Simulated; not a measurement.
Ga$_{3}$Sb: single-point calculation

Ga$_{3}$Sb (I4/mmm, 4 atoms in the cell), computed with DFT PBEsol+D3(BJ), scalar-relativistic, plane waves, PAW, PAW set soft_1, no spin polarisation.

The structure derives from a Materials Project entry. Figures and captions count atoms from 1; the log counts them from 0 in places.

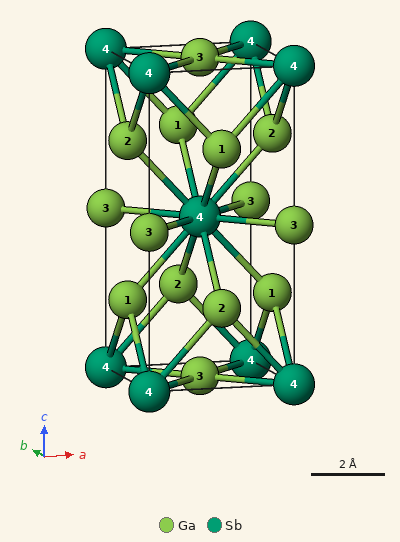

**Figure 1.** The input geometry (ball-and-stick view of the cell 2 times as large as that of the calculation, set on its symmetry axes, seen slightly off an axis; atoms are numbered from 1 in the order of the input).

Key numbers:

- outcome: converged
- space group (tolerance 0.01 Å): I4/mmm (139)
- electrons treated: 54
- free energy: −17638.9359 eV
- Fermi energy: 11.262 eV
- gap on the k-point mesh: none (metallic)
- pressure: 0.01 GPa
- largest force (length of the vector): under 0.001 eV/Å
- hardware: 2 threads of Arm Neoverse N1, 98 GiB of memory available, shared host
- wall time: 54 s (CPU time 1.8 min)
- peak memory: 0.67 GiB

Warnings of the run: the PAW datasets were made with another functional.

Input file:
```yaml
crystal:
  lattice:
    - [-2.0930456793, 2.0930456793, 4.4761531253]
    - [2.0930456793, -2.0930456793, 4.4761531253]
    - [2.0930456793, 2.0930456793, -4.4761531253]
  atoms:
    - { symbol: Ga, position: [0.75, 0.25, 0.5] }
    - { symbol: Ga, position: [0.25, 0.75, 0.5] }
    - { symbol: Ga, position: [0.5, 0.5, 0.0] }
    - { symbol: Sb, position: [0.0, 0.0, 0.0] }
basis:
  ecutwfc: 420
kpoints:
  mp_grid: { grid: [14, 14, 14] }
hamiltonian:
  xc: pbesol
  pseudopotentials: { kind: paw, paw: { folder: soft_1 } }
  dispersion: d3bj
scf:
  occupations: { method: gaussian, width: 0.15 }
output:
  forces: true
  stress: true
  eigenvalues: true
  write_density: true
  write_potential: true
  elf: true
  volumetric_format: npy
```

Launch command:
```bash
dft run input.yaml --threads 2 --pin off --max-ram 4096MiB --backend cpu --events-out ev --progress --plain --runs-dir out
```

Output:
```
Warning: [file] the record states the generating functional pbe (its physics header spells it `PBE`), which answers neither for hamiltonian.xc's functional nor for the pbesol family's — results may be inconsistent (PPs are generated against a specific XC)
Warning: [file] the record states the generating functional pbe (its physics header spells it `PBE`), which answers neither for hamiltonian.xc's functional nor for the pbesol family's — results may be inconsistent (PPs are generated against a specific XC)
Engine: dft, aarch64-unknown-linux-gnu
Pseudopotentials: kind: paw
Pseudopotential: Ga, paw, valence charge 13, recommended cutoff 420 eV (normal), [file]
Pseudopotential: Sb, paw, valence charge 15, recommended cutoff 420 eV (normal), [file]
Functional definition: PBEsol
  exchange = pbesol_x
  correlation = pbesol_c
Crystal: 4 atoms, lattice volume = 78.437 Å³
Basis set: ecut = 420 eV, 1515 PW (Γ), exchange–correlation on 72×72×72 points (8 copies of the dense FFT grid, shifted against one another)
Bands: 33, of which v1, the nominal top of the filled ones, is band 27 counted from 1 (26 counted from 0)
Symmetry: 16 space group operations
Space group: I4/mmm (ITA 139), of the structure as read, at distance tolerance 4.3e-5 Å
k-points: 244 of 2744
Non-local potential: Ga, projectors of the file, l = 0: 2, l = 1: 2, l = 2: 3, l = 3: 1
Non-local potential: Sb, projectors of the file, l = 0: 2, l = 1: 2, l = 2: 2, l = 3: 1
PAW form: soft (Blöchl's): semilocal exchange-correlation on the pseudo side does not see the compensation charge
PAW frozen core: Ga, regenerated for the run's functional, and the local potential with it (the file was generated under x = pbe(κ = 0.804, μ = 0.2195149727645171), c = pbe(β = 0.06672455060314922))
PAW frozen core: Sb, regenerated for the run's functional, and the local potential with it (the file was generated under x = pbe(κ = 0.804, μ = 0.2195149727645171), c = pbe(β = 0.06672455060314922))
PAW one-centre angular grid: Ga, 590 points (default); XC on 64 Gauss nodes
PAW one-centre angular grid: Sb, 590 points (default); XC on 64 Gauss nodes
Initial density: superposition of atomic densities (chi_scale 0.1, normalization cell, long waves kept (reshape's long-wave potential 0.00 eV rms))
Initial wavefunctions: pseudopotential atomic-orbital guess
Functional: x = pbesol(κ = 0.804, μ = 0.12345679012345678), c = pbesol(β = 0.046)
SCF iter   1: F=—  HF=-17639.158899 eV  |F-HF|=—  |Δ(HF+E_count)|=         —  Δρ=2.26e-2  dr2=6.47e-1  ethr=3.10e-3  ⟨swp⟩=6.3  Hψ=33193  notcnv=0  defer=4
preconditioner: auto → Kerker (q_TF=auto, 2.564 Å⁻¹)  [metal: Δε(μ)=0.019 eV  Ē_g=17.768 eV  σ=0.150 eV  W_gap=0.07  n_scr=22 (ndim 8)  ℏωp=30.8 eV  f_vac=0.000  D(μ)=1.56/eV (n_scr^D=10)]
SCF iter   2: F=—  HF=-17639.014230 eV  |F-HF|=—  |Δ(HF+E_count)|=   1.45e-1  Δρ=1.46e-2  dr2=2.55e-1  ethr=1.20e-3  ⟨swp⟩=2.0  Hψ=11063  notcnv=0  defer=258
SCF iter   3: F=—  HF=-17638.942963 eV  |F-HF|=—  |Δ(HF+E_count)|=   7.13e-2  Δρ=3.23e-3  dr2=8.30e-3  ethr=4.72e-4  ⟨swp⟩=2.9  Hψ=15548  notcnv=0  defer=258
SCF iter   4: F=—  HF=-17638.936121 eV  |F-HF|=—  |Δ(HF+E_count)|=   6.84e-3  Δρ=9.49e-4  dr2=6.83e-4  ethr=1.54e-5  ⟨swp⟩=2.0  Hψ=13340  notcnv=0  defer=259
SCF iter   5: F=—  HF=-17638.935882 eV  |F-HF|=—  |Δ(HF+E_count)|=   2.38e-4  Δρ=4.55e-4  dr2=1.71e-4  ethr=1.26e-6  ⟨swp⟩=2.0  Hψ=13159  notcnv=0  defer=259
SCF iter   6: F=—  HF=-17638.935872 eV  |F-HF|=—  |Δ(HF+E_count)|=   1.08e-5  Δρ=9.73e-5  dr2=1.27e-5  ethr=3.17e-7  ⟨swp⟩=2.1  Hψ=9091  notcnv=0  defer=259
SCF iter   7: F=—  HF=-17638.935871 eV  |F-HF|=—  |Δ(HF+E_count)|=   9.33e-7  Δρ=5.83e-5  dr2=2.42e-6  ethr=2.34e-8  ⟨swp⟩=2.0  Hψ=13434  notcnv=0  defer=270
SCF iter   8: F=—  HF=-17638.935869 eV  |F-HF|=—  |Δ(HF+E_count)|=   1.90e-6  Δρ=1.98e-5  dr2=4.04e-7  ethr=4.47e-9  ⟨swp⟩=2.0  Hψ=13160  notcnv=0  defer=270
SCF iter   9: F=-17638.935869 eV  HF=-17638.935869 eV  |F-HF|=3.30e-8  |Δ(HF+E_count)|=   2.51e-7  Δρ=7.22e-6  dr2=5.96e-8  ethr=1.85e-10  ⟨swp⟩=13.3  Hψ=62052  notcnv=0
SCF 1 converged in 9 iterations: F = -17638.935869 eV  dr2 = 5.96e-8
  greatest PAW one-centre occupation: 0.996 electrons in one spin orbital (limit 2), on the Sb atom at site 3 (counted from 0), in its partial waves of l = 2
```

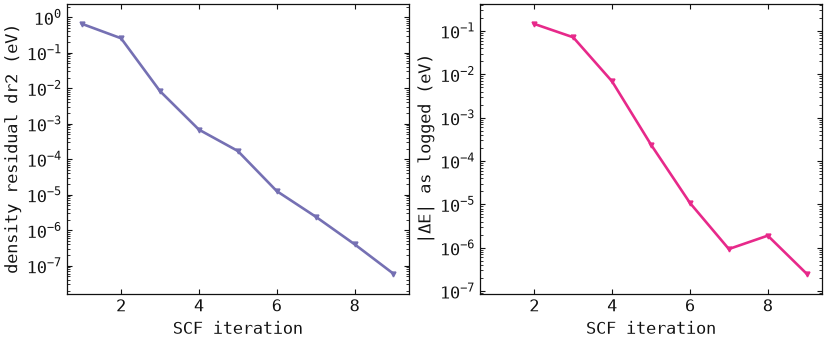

**Figure 2.** Convergence of the self-consistent field: density residual dr2 and size of the energy change against the SCF iteration. The residual falls at every step.

```
SCF converged after 9 iterations
Free energy (F): -17638.935869 eV
Harris-Foulkes:  -17638.935869 eV  (|F-HF|=3.30e-8)
Internal energy: -17638.918201 eV  (E = F + TS)
E sigma→0 (E₀):  -17638.927035 eV
Entropy (-TS):   -0.017667 eV (-4.417 meV/atom)
Fermi energy:    11.261980 eV
--- Per-component energies (eV) ---
  E_band       = -198.095278
  E_kinetic    = 499.164059
  E_local      = -5032.155624  (includes V_loc(G=0)·N_el)
  E_nonlocal   = 99.314936
  E_hartree    = 3016.989326
  E_xc         = -291.043718
  E_vxc        = -263.807581  (∫ρ·V_xc dr)
  E_paw        = -10299.980234  (= ΣΔE_a)
  E_vpaw       = -1534.576894  (= ΣTr[D̂ρ^β])
  E_aug_tail   = -0.000480  (compensation charges beyond the density's cutoff)
  E_ewald      = -5632.628335
  E_disp       = -1.498924  (pairwise vdW)
  E_core_change = 2.920792  (= ΣΔE_core)
  E_smearing   = -0.017667  (= −TS)
  E_closure    = 0.000000  (closes the sum)
  Σ components = -17638.935869   (vs F -17638.935869, Δ=0.00e0)
--- Forces (eV/Å), atoms counted from 1 ---
  atom   1  Ga    -0.00000000    -0.00000000    -0.00000000
  atom   2  Ga     0.00000000    -0.00000000     0.00000000
  atom   3  Ga     0.00000000    -0.00000000    -0.00000000
  atom   4  Sb    -0.00000000    -0.00000000     0.00000000
  max |Σ_I F_I| component: 2.60e-18 eV/Å
--- Stress (GPa, compression-positive) ---
        0.026634       0.000000       0.000000
        0.000000       0.026634      -0.000000
        0.000000      -0.000000      -0.019017
  P = ⅓ Tr σ = 0.0114 GPa (0.114 kbar)
--- Band table (eV; the first three rows and the last of 244) ---
  k-point 0: bands = ["-17.8892", "-17.8825", "-17.8825", "-17.8739", "-17.8738", "-3.7530", "-3.7095", "-3.6810", "-3.6292", "-3.6292", "-3.6289", "-3.6289", "-3.6052", "-3.5841", "-3.5495", "-3.5051", "-3.4734", "-3.4734", "-3.4617", "-3.3797", "-1.1977", "6.1767", "7.0050", "8.5050", "9.1935", "9.1935", "9.5540", "10.7088", "10.7088", "11.9726", "12.1340", "15.7072", "15.7072"]
  k-point 1: bands = ["-17.8890", "-17.8826", "-17.8825", "-17.8740", "-17.8734", "-3.7462", "-3.7047", "-3.6764", "-3.6350", "-3.6291", "-3.6279", "-3.6275", "-3.5995", "-3.5822", "-3.5476", "-3.5084", "-3.4802", "-3.4743", "-3.4658", "-3.3886", "-1.1139", "6.0736", "7.0913", "7.9337", "8.8091", "8.8697", "10.0509", "10.1149", "11.5759", "12.6570", "12.7859", "14.5680", "15.8100"]
  k-point 2: bands = ["-17.8883", "-17.8829", "-17.8827", "-17.8744", "-17.8719", "-3.7320", "-3.6879", "-3.6656", "-3.6492", "-3.6288", "-3.6252", "-3.6206", "-3.5829", "-3.5786", "-3.5431", "-3.5184", "-3.4985", "-3.4802", "-3.4771", "-3.4094", "-0.8622", "5.7031", "7.3242", "7.6254", "7.9845", "8.0680", "9.1899", "11.4080", "12.8155", "13.0055", "13.8040", "14.1275", "16.1200"]
  k-point 243: bands = ["-17.8890", "-17.8823", "-17.8823", "-17.8742", "-17.8738", "-3.7490", "-3.7398", "-3.7225", "-3.7225", "-3.6594", "-3.6445", "-3.5973", "-3.5386", "-3.5262", "-3.5262", "-3.4675", "-3.4675", "-3.4656", "-3.4567", "-3.3797", "-0.0211", "1.7840", "7.5221", "7.7633", "7.7633", "8.8061", "13.8238", "14.2978", "14.2978", "15.2849", "16.2534", "16.4385", "17.3058"]
```

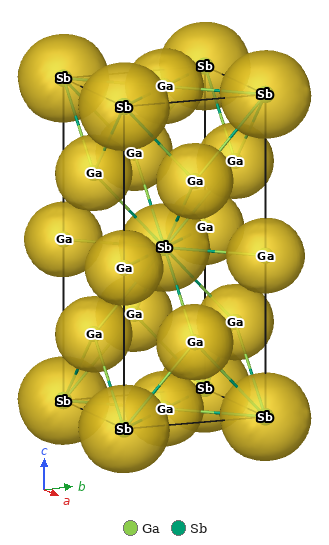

**Figure 3.** Isosurface of the valence electron density at 0.3 e/Å³ (yellow), seen slightly off an axis. Sticks mark near contacts. The outline is the cell set on symmetry axes. At this value the density breaks into separate islands; it holds about 80 % of the electrons treated as valence (semicore included). It is pinched off along the Ga–Sb (2.96 Å) and Ga–Sb (3.06 Å) contacts. On the grid the lowest density along these lines, outside the cores, is 0.19 e/Å³ (Ga–Sb, 2.96 Å) and 0.19 e/Å³ (Ga–Sb, 3.06 Å). Core electrons are frozen (PAW), so the fields are smoothed inside the atomic spheres.

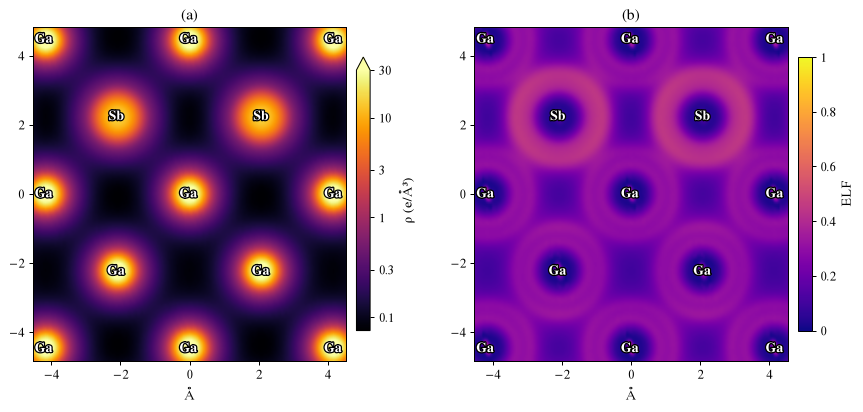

**Figure 4.** (a) valence charge density (pseudo); (b) ELF on the (010) plane of the conventional cell. Ga–Sb (3.06 Å): ρ is about 0.2 e/Å³ halfway; the ELF is about 0.35 at the midpoint, which marks metallic bonding. Away from the nuclei the density in this plane falls to 0.07 e/Å³ at its lowest.
